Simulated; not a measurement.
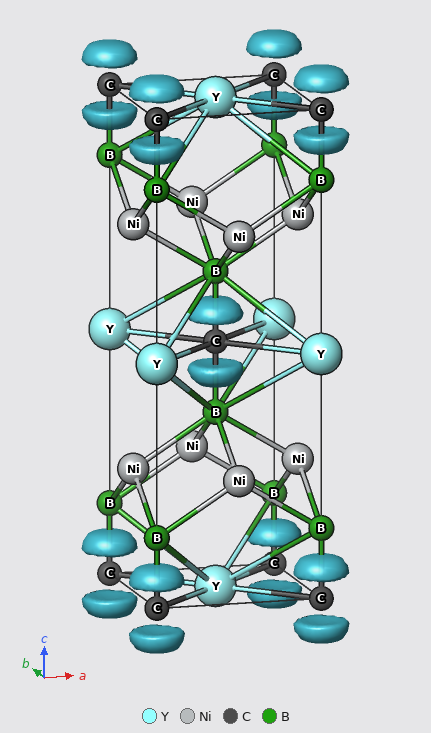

The picture shows: YNi2B2C. Isosurface of the electron localisation function at 0.8 (cyan), seen slightly off an axis. Only the valence region is drawn (cores and ρ < 0.01 e/Å³ removed). Sticks mark near contacts.

Space group I4/mmm; a structure from a database of computed crystals, not necessarily the ambient phase; the program warned that a starting moment wasn't kept; spin-polarised, but the moments vanished.

Method: Kohn-Sham DFT of a periodic cell, PBE, built-in PAW.

```xyz
12
Lattice="3.5488 0.0000 0.0000 0.0000 3.5488 0.0000 0.0000 0.0000 10.3725" Properties=species:S:1:pos:R:3 pbc="T T T"
Y     0.0000    0.0000    5.1863
Y     1.7744    1.7744    0.0000
Ni    1.7744    0.0000    2.5931
Ni    0.0000    1.7744    7.7794
Ni    0.0000    1.7744    2.5931
Ni    1.7744    0.0000    7.7794
C     0.0000    0.0000    0.0000
C     1.7744    1.7744    5.1863
B     0.0000    0.0000    8.8799
B     1.7744    1.7744    3.6937
B     0.0000    0.0000    1.4926
B     1.7744    1.7744    6.6789
```

### Describe the localisation domains.

The surface consists of four regions between bonded B–C atoms, counted in one cell of 12 atoms. Regions shared between cells count once.

Values along the shortest contacts:
B–C (1.49 Å): the ELF peaks at about 0.90 between the atoms. Ni–B (2.09 Å): the ELF peaks at about 0.70 in the valence shell of B, 0.7 Å from its nucleus, and is about 0.35 at the midpoint.

Timing: the PBE single point behind this (6 atoms in its input) took 29 s of wall time on 2 threads of Arm Neoverse V2, with a peak memory of 0.74 GiB. The command was `dft run input.yaml --threads 2 --pin off --max-ram 5120MiB --backend cpu --events-out ev --progress --plain --runs-dir out`. The host was shared, so the time is rough. The program was a development build.
